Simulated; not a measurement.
**Al3Ni5: tests of the settings**

The task, for Al3Ni5: sweep the k-point mesh shifted by half a step.

Program: an electronic-structure code. Level of theory: DFT PBE, scalar-relativistic, plane waves, PAW. These are calculated values, not measurements.

## 1. The system as given

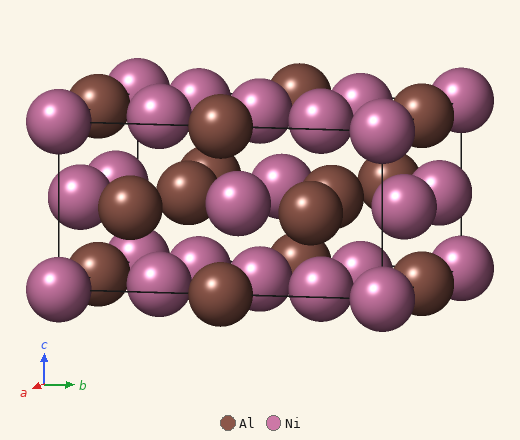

The starting structure, seen slightly off an axis (aluminium brown, nickel pink). Atoms on the faces are drawn again on the opposite ones. The cell drawn here is the conventional one.

Coordinates:

```cif
data_structure
_symmetry_space_group_name_H-M 'P 1'
_symmetry_Int_Tables_number 1
_cell_length_a 4.9435
_cell_length_b 4.9435
_cell_length_c 3.7253
_cell_angle_alpha 90.000
_cell_angle_beta 90.000
_cell_angle_gamma 96.931
_cell_volume 90.37
loop_
_atom_site_label
_atom_site_type_symbol
_atom_site_fract_x
_atom_site_fract_y
_atom_site_fract_z
_atom_site_occupancy
Al1 Al 0.50000 0.50000 0.00000 1
Al2 Al 0.77874 0.22126 0.50000 1
Al3 Al 0.22126 0.77874 0.50000 1
Ni1 Ni 0.00000 0.00000 0.00000 1
Ni2 Ni 0.00000 0.50000 0.00000 1
Ni3 Ni 0.50000 0.00000 0.00000 1
Ni4 Ni 0.27589 0.27589 0.50000 1
Ni5 Ni 0.72411 0.72411 0.50000 1
```

Source of the structure: the Materials Project (structure only). It is taken as it stands there.

## 2. The base run, which the others are set against

input.yaml reads:

```yaml
crystal:
  lattice:
    - [3.2778494058, -3.7004715487, 0.0]
    - [3.2778494058, 3.7004715487, 0.0]
    - [0.0, 0.0, 3.72527337]
  atoms:
    - { symbol: Al, position: [0.5, 0.5, 0.0] }
    - { symbol: Al, position: [0.77873701, 0.22126299, 0.5] }
    - { symbol: Al, position: [0.22126299, 0.77873701, 0.5] }
    - { symbol: Ni, position: [0.0, 0.0, 0.0] }
    - { symbol: Ni, position: [0.0, 0.5, 0.0] }
    - { symbol: Ni, position: [0.5, 0.0, 0.0] }
    - { symbol: Ni, position: [0.27589205, 0.27589205, 0.5] }
    - { symbol: Ni, position: [0.72410795, 0.72410795, 0.5] }
basis:
  ecutwfc: 420
kpoints:
  mp_grid: { grid: [8, 8, 10] }
hamiltonian:
  xc: pbe
scf:
  occupations: { method: gaussian, width: 0.1 }
output:
  forces: true
  stress: true
  eigenvalues: true
  populations: true
  write_density: true
  write_potential: true
  elf: true
  volumetric_format: npy
```

It was run beforehand and gave: -3851.9421 eV/atom at zero smearing, pressure 6.87 GPa, largest force 0.042 eV/Å, no gap on the mesh, in 7 SCF cycles and 48 s.

## 3. K-point mesh shifted by half a step: 4×4×6

input.yaml: that of step 2 with these lines changed.

```diff
@@ -17,3 +17,3 @@
 kpoints:
-  mp_grid: { grid: [8, 8, 10] }
+  mp_grid: { grid: [4, 4, 6], shift: [0.5, 0.5, 0.5] }
 hamiltonian:
@@ -26,6 +26 @@
   eigenvalues: true
-  populations: true
-  write_density: true
-  write_potential: true
-  elf: true
-  volumetric_format: npy
```

Run with:

```sh
$ dft run input.yaml --threads 2 --pin off --max-ram 5120MiB --backend cpu --events-out ev --progress --plain --runs-dir out
```

The program printed:

```text
Warning: RAYON_NUM_THREADS=2 ignored (pool sized by the plan → 2); use --threads N
Engine: dft, x86_64-unknown-linux-gnu
Pseudopotentials: kind: paw
Pseudopotential: Al, paw, valence charge 3, recommended cutoff 420 eV (normal), Al.paw
Pseudopotential: Ni, paw, valence charge 18, recommended cutoff 420 eV (normal), Ni.paw
Functional definition: PBE
  parameter kappa = 0.804
  parameter beta = 0.06672455060314922
  exchange = pbe_x(kappa = kappa, mu = beta*pi^2/3)
  correlation = pbe_c(beta = beta)
Crystal: 8 atoms, lattice volume = 90.372 Å³
Basis set: ecut = 420 eV, 1775 PW (Γ), exchange–correlation on 72×72×50 points (8 copies of the dense FFT grid, shifted against one another)
Bands: 60, of which v1, the nominal top of the filled ones, is band 50 counted from 1 (49 counted from 0)
Symmetry: 8 space group operations
Space group: Cmmm (ITA 65), of the structure as read, at distance tolerance 4.5e-5 Å
k-points: 18 of 96
Non-local potential: Al, projectors of the file, l = 0: 2, l = 1: 2, l = 2: 1
Non-local potential: Ni, projectors of the file, l = 0: 3, l = 1: 2, l = 2: 3, l = 3: 1
PAW form: soft (Blöchl's): semilocal exchange-correlation on the pseudo side does not see the compensation charge
PAW one-centre angular grid: Al, 110 points (default); XC on 64 Gauss nodes
PAW one-centre angular grid: Ni, 590 points (default); XC on 64 Gauss nodes
Initial density: superposition of atomic densities (neutral atoms: chi_scale 0, normalization atom), corrected by the library's trained network
Initial wavefunctions: pseudopotential atomic-orbital guess
Functional: x = pbe(κ = 0.804, μ = 0.2195149727645171), c = pbe(β = 0.06672455060314922)
SCF iter   1: F=—  HF=-30815.545074 eV  |F-HF|=—  |Δ(HF+E_count)|=         —  Δρ=9.64e-3  dr2=6.93e-2  ethr=1.77e-3  ⟨swp⟩=6.1  Hψ=4061  notcnv=0  defer=14
preconditioner: auto → Kerker (q_TF=auto, 2.770 Å⁻¹)  [metal: Δε(μ)=0.029 eV  Ē_g=6.981 eV  σ=0.100 eV  W_gap=0.16  n_scr=34 (ndim 8)  ℏωp=30.0 eV  f_vac=0.000  D(μ)=3.24/eV (n_scr^D=22)]
SCF iter   2: F=—  HF=-30815.539809 eV  |F-HF|=—  |Δ(HF+E_count)|=   5.27e-3  Δρ=3.41e-3  dr2=1.08e-2  ethr=7.00e-5  ⟨swp⟩=1.9  Hψ=1306  notcnv=0  defer=16
SCF iter   3: F=—  HF=-30815.538850 eV  |F-HF|=—  |Δ(HF+E_count)|=   9.59e-4  Δρ=7.50e-4  dr2=7.85e-4  ethr=1.09e-5  ⟨swp⟩=1.5  Hψ=1039  notcnv=0  defer=16
SCF iter   4: F=—  HF=-30815.538797 eV  |F-HF|=—  |Δ(HF+E_count)|=   5.24e-5  Δρ=2.04e-4  dr2=3.93e-5  ethr=7.93e-7  ⟨swp⟩=2.1  Hψ=1454  notcnv=0  defer=16
SCF iter   5: F=—  HF=-30815.538969 eV  |F-HF|=—  |Δ(HF+E_count)|=   1.72e-4  Δρ=1.62e-4  dr2=1.65e-5  ethr=3.97e-8  ⟨swp⟩=2.0  Hψ=1567  notcnv=0  defer=16
SCF iter   6: F=—  HF=-30815.538965 eV  |F-HF|=—  |Δ(HF+E_count)|=   3.27e-6  Δρ=5.32e-5  dr2=2.46e-6  ethr=1.67e-8  ⟨swp⟩=2.0  Hψ=1422  notcnv=0  defer=16
SCF iter   7: F=-30815.538965 eV  HF=-30815.538965 eV  |F-HF|=5.07e-8  |Δ(HF+E_count)|=   1.97e-7  Δρ=7.63e-6  dr2=6.05e-8  ethr=1.01e-10  ⟨swp⟩=8.8  Hψ=5537  notcnv=0
SCF 1 converged in 7 iterations: F = -30815.538965 eV  dr2 = 6.05e-8
SCF converged after 7 iterations
Free energy (F): -30815.538965 eV
Harris-Foulkes:  -30815.538965 eV  (|F-HF|=5.07e-8)
Internal energy: -30815.521201 eV  (E = F + TS)
E sigma→0 (E₀):  -30815.530083 eV
Entropy (-TS):   -0.017764 eV (-2.220 meV/atom)
Fermi energy:    15.506868 eV
--- Per-component energies (eV) ---
  E_band       = -1582.758987
  E_kinetic    = 1503.861706
  E_local      = -21179.908011  (includes V_loc(G=0)·N_el)
  E_nonlocal   = 3212.777393
  E_hartree    = 9089.330515
  E_xc         = -551.235269
  E_vxc        = -644.248204  (∫ρ·V_xc dr)
  E_paw        = -9559.704606  (= ΣΔE_a)
  E_vpaw       = -2653.886643  (= ΣTr[D̂ρ^β])
  E_aug_tail   = 0.002413  (compensation charges beyond the density's cutoff)
  E_ewald      = -13330.645342
  E_smearing   = -0.017764  (= −TS)
  E_closure    = -0.000000  (closes the sum)
  Σ components = -30815.538965   (vs F -30815.538965, Δ=0.00e0)
--- Forces (eV/Å), atoms counted from 1 ---
  atom   1  Al     0.00000000    -0.00000000     0.00000000
  atom   2  Al    -0.00000000     0.01161030    -0.00000000
  atom   3  Al     0.00000000    -0.01161030     0.00000000
  atom   4  Ni    -0.00000000     0.00000000     0.00000000
  atom   5  Ni    -0.00000000    -0.00000000     0.00000000
  atom   6  Ni     0.00000000     0.00000000     0.00000000
  atom   7  Ni     0.03369850     0.00000000     0.00000000
  atom   8  Ni    -0.03369850    -0.00000000    -0.00000000
  max |Σ_I F_I| component: 6.94e-18 eV/Å
--- Stress (GPa, compression-positive) ---
        6.868729       0.000000      -0.000000
        0.000000       6.705544      -0.000000
       -0.000000      -0.000000       7.029693
  P = ⅓ Tr σ = 6.8680 GPa (68.680 kbar)
--- Band table (eV; the first three rows and the last of 18) ---
  k-point 0: bands = ["-87.8771", "-87.8761", "-87.8121", "-87.8120", "-87.6014", "-48.3156", "-48.3069", "-48.3035", "-48.2973", "-48.2773", "-48.2520", "-48.2488", "-48.2436", "-48.2422", "-48.2193", "-48.1825", "-48.1756", "-48.0491", "-48.0279", "-47.9008", "4.8548", "8.7191", "9.0683", "10.8277", "11.0308", "11.4551", "11.7586", "11.9208", "11.9944", "12.1789", "12.2448", "12.4725", "12.5904", "13.0333", "13.0504", "13.1911", "13.2500", "13.6415", "13.7364", "13.7927", "13.8360", "14.1717", "14.1798", "14.3152", "14.4850", "14.5979", "14.6595", "14.7529", "15.1992", "15.3955", "15.8107", "16.4030", "16.7338", "19.7984", "19.9223", "20.1415", "20.6827", "22.6812", "23.1344", "23.2430"]
  k-point 1: bands = ["-87.8768", "-87.8761", "-87.8123", "-87.8120", "-87.6014", "-48.3160", "-48.3071", "-48.3057", "-48.3000", "-48.2693", "-48.2628", "-48.2495", "-48.2388", "-48.2354", "-48.2269", "-48.1853", "-48.1691", "-48.0493", "-48.0279", "-47.9006", "5.4553", "9.0685", "9.3724", "10.2166", "11.1275", "11.4951", "11.7501", "11.8728", "11.9758", "12.2468", "12.2723", "12.5599", "12.5891", "12.9057", "12.9701", "13.2235", "13.3536", "13.5400", "13.6328", "13.6832", "13.7876", "13.8862", "13.9442", "14.0962", "14.3615", "14.3654", "14.6227", "14.6438", "14.7922", "15.6337", "15.7684", "16.7213", "17.4809", "18.5163", "18.6460", "20.0953", "20.5527", "21.1476", "22.5222", "22.8743"]
  k-point 2: bands = ["-87.8766", "-87.8761", "-87.8124", "-87.8120", "-87.6014", "-48.3165", "-48.3125", "-48.3069", "-48.2962", "-48.2705", "-48.2559", "-48.2503", "-48.2402", "-48.2375", "-48.2288", "-48.1882", "-48.1634", "-48.0494", "-48.0279", "-47.9005", "6.6043", "8.2300", "9.5339", "10.3613", "11.0101", "11.1762", "11.8762", "12.2355", "12.2358", "12.3913", "12.4836", "12.6346", "12.6861", "12.8435", "13.0684", "13.1401", "13.2583", "13.3506", "13.5098", "13.6141", "13.6834", "13.7300", "13.7805", "13.8197", "14.1306", "14.3104", "14.4670", "14.4986", "14.7715", "15.0738", "15.2117", "17.7503", "18.3279", "18.7421", "18.7859", "18.8873", "19.4304", "20.1673", "20.4396", "21.0734"]
  k-point 17: bands = ["-87.8766", "-87.8761", "-87.8122", "-87.8120", "-87.6017", "-48.3179", "-48.3112", "-48.3057", "-48.2987", "-48.2677", "-48.2574", "-48.2438", "-48.2390", "-48.2374", "-48.2308", "-48.1656", "-48.1631", "-48.0497", "-48.0486", "-47.9090", "7.7734", "8.9564", "9.2770", "9.8659", "10.1667", "10.3342", "11.4472", "11.5027", "12.2529", "12.4080", "12.5881", "12.6317", "12.7204", "12.8513", "12.9078", "12.9464", "13.2406", "13.2537", "13.5086", "13.6292", "13.7081", "13.8891", "13.9786", "14.0381", "14.0682", "14.2443", "14.2731", "14.4578", "14.4648", "15.4435", "15.4511", "15.6340", "16.0474", "20.1069", "20.4528", "21.3269", "21.7434", "22.5327", "23.4537", "23.9116"]
```

It took 7.5 s on 2 threads of Intel Xeon at 2.50GHz (Skylake/Cascade Lake), shared host; peak memory 0.43 GiB.

This run gives -3851.9413 eV/atom at zero smearing, pressure 6.87 GPa, largest force 0.034 eV/Å and no gap on the mesh.

## 4. K-point mesh shifted by half a step: 6×6×6

input.yaml: that of step 3 with these lines changed.

```diff
@@ -17,3 +17,3 @@
 kpoints:
-  mp_grid: { grid: [4, 4, 6], shift: [0.5, 0.5, 0.5] }
+  mp_grid: { grid: [6, 6, 6], shift: [0.5, 0.5, 0.5] }
 hamiltonian:
```

Run with:

```sh
$ dft run input.yaml --threads 2 --pin off --max-ram 5120MiB --backend cpu --events-out ev --progress --plain --runs-dir out
```

The program printed:

```text
Warning: RAYON_NUM_THREADS=2 ignored (pool sized by the plan → 2); use --threads N
[... 9 set-up lines as earlier in the session ...]
Crystal: 8 atoms, lattice volume = 90.372 Å³
Basis set: ecut = 420 eV, 1775 PW (Γ), exchange–correlation on 72×72×50 points (8 copies of the dense FFT grid, shifted against one another)
Bands: 60, of which v1, the nominal top of the filled ones, is band 50 counted from 1 (49 counted from 0)
[... 2 set-up lines as earlier in the session ...]
k-points: 36 of 216
[... 8 set-up lines as earlier in the session ...]
SCF iter   1: F=—  HF=-30815.559321 eV  |F-HF|=—  |Δ(HF+E_count)|=         —  Δρ=9.44e-3  dr2=6.37e-2  ethr=1.77e-3  ⟨swp⟩=6.0  Hψ=8089  notcnv=0  defer=29
preconditioner: auto → Kerker (q_TF=auto, 2.770 Å⁻¹)  [metal: Δε(μ)=0.032 eV  Ē_g=6.946 eV  σ=0.100 eV  W_gap=0.18  n_scr=34 (ndim 8)  ℏωp=30.0 eV  f_vac=0.000  D(μ)=3.15/eV (n_scr^D=22)]
SCF iter   2: F=—  HF=-30815.554068 eV  |F-HF|=—  |Δ(HF+E_count)|=   5.25e-3  Δρ=3.34e-3  dr2=9.69e-3  ethr=6.43e-5  ⟨swp⟩=2.0  Hψ=2627  notcnv=0  defer=38
SCF iter   3: F=—  HF=-30815.553208 eV  |F-HF|=—  |Δ(HF+E_count)|=   8.60e-4  Δρ=7.03e-4  dr2=6.41e-4  ethr=9.79e-6  ⟨swp⟩=1.4  Hψ=2069  notcnv=0  defer=38
SCF iter   4: F=—  HF=-30815.553177 eV  |F-HF|=—  |Δ(HF+E_count)|=   3.07e-5  Δρ=1.93e-4  dr2=3.01e-5  ethr=6.47e-7  ⟨swp⟩=2.4  Hψ=3182  notcnv=0  defer=38
SCF iter   5: F=—  HF=-30815.553340 eV  |F-HF|=—  |Δ(HF+E_count)|=   1.63e-4  Δρ=1.41e-4  dr2=1.21e-5  ethr=3.04e-8  ⟨swp⟩=2.0  Hψ=3206  notcnv=0  defer=38
SCF iter   6: F=—  HF=-30815.553337 eV  |F-HF|=—  |Δ(HF+E_count)|=   2.53e-6  Δρ=4.96e-5  dr2=2.06e-6  ethr=1.22e-8  ⟨swp⟩=2.0  Hψ=2879  notcnv=0  defer=38
SCF iter   7: F=-30815.553337 eV  HF=-30815.553337 eV  |F-HF|=4.76e-8  |Δ(HF+E_count)|=   2.12e-7  Δρ=7.36e-6  dr2=5.81e-8  ethr=1.01e-10  ⟨swp⟩=8.8  Hψ=11020  notcnv=0
SCF 1 converged in 7 iterations: F = -30815.553337 eV  dr2 = 5.81e-8
SCF converged after 7 iterations
Free energy (F): -30815.553337 eV
Harris-Foulkes:  -30815.553337 eV  (|F-HF|=4.76e-8)
Internal energy: -30815.537076 eV  (E = F + TS)
E sigma→0 (E₀):  -30815.545206 eV
Entropy (-TS):   -0.016262 eV (-2.033 meV/atom)
Fermi energy:    15.503351 eV
--- Per-component energies (eV) ---
  E_band       = -1582.813854
  E_kinetic    = 1503.859735
  E_local      = -21179.877322  (includes V_loc(G=0)·N_el)
  E_nonlocal   = 3212.780667
  E_hartree    = 9089.294737
  E_xc         = -551.236835
  E_vxc        = -644.249432  (∫ρ·V_xc dr)
  E_paw        = -9559.715128  (= ΣΔE_a)
  E_vpaw       = -2653.910818  (= ΣTr[D̂ρ^β])
  E_aug_tail   = 0.002413  (compensation charges beyond the density's cutoff)
  E_ewald      = -13330.645342
  E_smearing   = -0.016262  (= −TS)
  E_closure    = 0.000000  (closes the sum)
  Σ components = -30815.553337   (vs F -30815.553337, Δ=0.00e0)
--- Forces (eV/Å), atoms counted from 1 ---
  atom   1  Al     0.00000000     0.00000000     0.00000000
  atom   2  Al    -0.00000000     0.02093270    -0.00000000
  atom   3  Al     0.00000000    -0.02093270     0.00000000
  atom   4  Ni     0.00000000     0.00000000     0.00000000
  atom   5  Ni     0.00000000     0.00000000     0.00000000
  atom   6  Ni     0.00000000    -0.00000000     0.00000000
  atom   7  Ni     0.03114863    -0.00000000     0.00000000
  atom   8  Ni    -0.03114863     0.00000000    -0.00000000
  max |Σ_I F_I| component: 1.04e-17 eV/Å
--- Stress (GPa, compression-positive) ---
        6.947382       0.000000      -0.000000
        0.000000       7.106843       0.000000
       -0.000000       0.000000       6.465074
  P = ⅓ Tr σ = 6.8398 GPa (68.398 kbar)
--- Band table (eV; the first three rows and the last of 36) ---
  k-point 0: bands = ["-87.8737", "-87.8727", "-87.8150", "-87.8150", "-87.6047", "-48.3101", "-48.3019", "-48.2960", "-48.2900", "-48.2830", "-48.2536", "-48.2515", "-48.2504", "-48.2421", "-48.2252", "-48.1832", "-48.1775", "-48.0526", "-48.0289", "-47.9038", "4.7336", "9.0098", "9.3066", "10.7703", "10.8424", "11.4278", "11.6830", "11.8031", "11.9795", "12.2281", "12.2396", "12.4584", "12.5815", "13.0679", "13.0999", "13.2860", "13.3283", "13.6702", "13.8108", "13.8457", "13.8680", "14.1585", "14.2155", "14.2557", "14.4073", "14.5251", "14.6336", "14.6492", "14.9967", "15.2953", "15.6664", "16.1427", "17.1630", "19.8025", "20.2724", "20.3391", "20.8266", "22.2767", "22.9192", "23.2663"]
  k-point 1: bands = ["-87.8735", "-87.8727", "-87.8152", "-87.8150", "-87.6047", "-48.3111", "-48.3015", "-48.3007", "-48.2924", "-48.2749", "-48.2638", "-48.2508", "-48.2410", "-48.2398", "-48.2327", "-48.1863", "-48.1706", "-48.0528", "-48.0289", "-47.9037", "5.3374", "9.2867", "9.4724", "10.2945", "11.0135", "11.4434", "11.6561", "11.9318", "12.0233", "12.2330", "12.3365", "12.5517", "12.5581", "12.8698", "12.9924", "13.2459", "13.4392", "13.5492", "13.7158", "13.7302", "13.7394", "13.8748", "13.9195", "14.1028", "14.2826", "14.3571", "14.5096", "14.6205", "14.7886", "15.3948", "15.6904", "16.5611", "18.0547", "18.6559", "18.8866", "20.0861", "20.0899", "20.6555", "22.3631", "22.8873"]
  k-point 2: bands = ["-87.8732", "-87.8727", "-87.8154", "-87.8150", "-87.6048", "-48.3120", "-48.3084", "-48.3009", "-48.2884", "-48.2715", "-48.2614", "-48.2514", "-48.2459", "-48.2392", "-48.2334", "-48.1896", "-48.1646", "-48.0528", "-48.0289", "-47.9036", "6.4941", "8.1346", "9.6054", "10.4710", "11.2162", "11.3067", "11.8665", "12.2214", "12.2769", "12.3524", "12.4523", "12.6355", "12.6981", "12.8142", "13.1248", "13.2115", "13.3033", "13.3265", "13.5512", "13.6366", "13.7115", "13.7239", "13.7744", "13.8109", "14.0854", "14.2954", "14.3386", "14.4763", "14.7793", "14.9349", "15.2103", "17.6251", "18.1962", "18.5683", "18.6215", "19.0263", "19.4606", "20.2695", "20.3646", "21.5005"]
  k-point 35: bands = ["-87.8732", "-87.8727", "-87.8151", "-87.8149", "-87.6051", "-48.3126", "-48.3082", "-48.3004", "-48.2899", "-48.2694", "-48.2603", "-48.2475", "-48.2409", "-48.2397", "-48.2346", "-48.1669", "-48.1611", "-48.0544", "-48.0531", "-47.9141", "8.0634", "8.9055", "9.4482", "9.6488", "10.0924", "10.1700", "11.3079", "11.4519", "12.2395", "12.4342", "12.6321", "12.6485", "12.7222", "12.8209", "12.9247", "12.9568", "13.1793", "13.2599", "13.5423", "13.7011", "13.7103", "13.8703", "13.9419", "14.0218", "14.0846", "14.2216", "14.2673", "14.3469", "14.4341", "15.4626", "15.4944", "15.6140", "15.8813", "20.5951", "21.0206", "21.8088", "22.1809", "22.9885", "23.0816", "23.8868"]
```

It took 12 s on 2 threads of Intel Xeon at 2.50GHz (Skylake/Cascade Lake), shared host; peak memory 0.48 GiB.

Result: -3851.9432 eV/atom at zero smearing, pressure 6.84 GPa, largest force 0.031 eV/Å and no gap on the mesh.

(Part 1 of 2 ends here.)
